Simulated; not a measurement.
## Run report: Pb₄O₃, single-point calculation

- system: Pb₄O₃
- method: RKS CAM-B3LYP-D4/def2-TZVP

The geometry comes from this level: PBE-D4/def2-SVP.

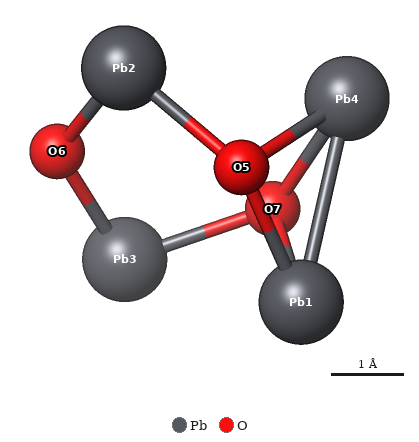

The structure as given in the input (ball-and-stick view, seen at a tilt; atoms are numbered from 1 in the order of the input). Sticks mark near contacts. Bond lengths as drawn: O–Pb 2.13 to 2.36 Å and Pb–Pb 3.00 Å.

Input file
```yaml
crystal:
  periodic: [false, false, false]
  atoms:
    - {symbol: Pb, position_ang: [1.056430, -1.168655, -1.594067]}
    - {symbol: Pb, position_ang: [-1.808017, -0.371346, 1.316995]}
    - {symbol: Pb, position_ang: [-0.104040, 1.953408, -1.146691]}
    - {symbol: Pb, position_ang: [1.501934, -0.948198, 1.366371]}
    - {symbol: O, position_ang: [-0.397334, -1.575179, 0.106114]}
    - {symbol: O, position_ang: [-1.705655, 1.411394, 0.152008]}
    - {symbol: O, position_ang: [1.456681, 0.698577, -0.200731]}
basis:
  gaussian: {orbitals: def2-TZVP, initial_orbitals: start.molden}
hamiltonian: {xc: {name: CAM-B3LYP}, dispersion: d4}
scf: {omitted_lower_state_checks: [starts]}
output: {orbitals: {seedname: orbitals}}
```

Machine: 4 threads of Intel Xeon, 15 GiB of memory available, shared host.

Command:
```bash
dft run in.yaml --threads 4 --pin off --events-out ev --progress --plain --max-ram 4787MiB
```

What the program printed
```
Functional definition: CAM-B3LYP
  name "CAM-B3LYP"
  cite "Yanai, Tew & Handy, Chem. Phys. Lett. 393, 51 (2004) doi:10.1016/j.cplett.2004.06.011"
  cite "Iikura, Tsuneda, Yanai & Hirao, J. Chem. Phys. 115, 3540 (2001) doi:10.1063/1.1383587"
  cite "Becke, Phys. Rev. A 38, 3098 (1988) doi:10.1103/PhysRevA.38.3098"
  cite "Lee, Yang & Parr, Phys. Rev. B 37, 785 (1988) doi:10.1103/PhysRevB.37.785"
  cite "Vosko, Wilk & Nusair, Can. J. Phys. 58, 1200 (1980) doi:10.1139/p80-159"
  parameter alpha = 0.19
  parameter beta = 0.46
  parameter omega = 0.33/bohr
  parameter ac = 0.81
  # Exact exchange under (alpha + beta erf(omega r))/r, Becke's under what is left of 1/r.
  exchange = (1 - alpha - beta)*b88_x + beta*b88_x_sr(omega) + alpha*exact_x + beta*exact_x_lr(omega)
  correlation = (1 - ac)*vwn5_c + ac*lyp_c
these checks for a lower state are left out or cut short: starts
2173 factors; their error is unknown
650 factors; integrals over basis functions are off by at most 6.6e-6 eV
mean field evaluation 1: about -27135.9812 eV, gradient 8.8e0 eV
mean field evaluation 2: about -27136.0711 eV, gradient 1.6e-1 eV
mean field evaluation 4: about -27136.2027 eV, gradient 1.0e-3 eV
mean field -27136.20271419 eV, -997.2370561677 hartree, gradient 2.5e-5 eV, S^2 0.000000; 0 other end points of the search recorded, 0 dependent functions left out
reference -27136.20284187 eV, -997.2370608600 hartree; 56, 56 occupied and 237, 237 virtual orbitals, 2173 factors
Total energy: -27136.67149238 eV, -997.2542834485 hartree
Checks for a lower state left out: starts
```

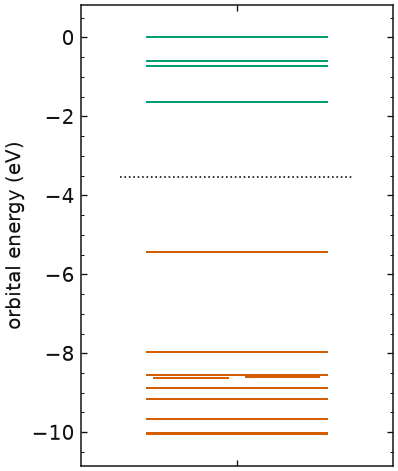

Orbital energies near the frontier; the dotted line parts filled from empty levels, and levels within 0.02 eV of each other stand side by side. Highest filled −5.43 eV, lowest empty −1.64 eV, 3.79 eV apart.

Key numbers

| quantity | value |
| --- | --- |
| outcome | converged |
| total energy | −27136.6715 eV |
| mean-field energy | −27136.2028 eV |
| dispersion energy | −0.4687 eV |
| SCF solution under orbital rotations | stable |
| HOMO | −5.43 eV |
| LUMO | −1.64 eV |
| wall time | 7.5 s (CPU time 28 s) |
| peak memory | 1.5 GiB |
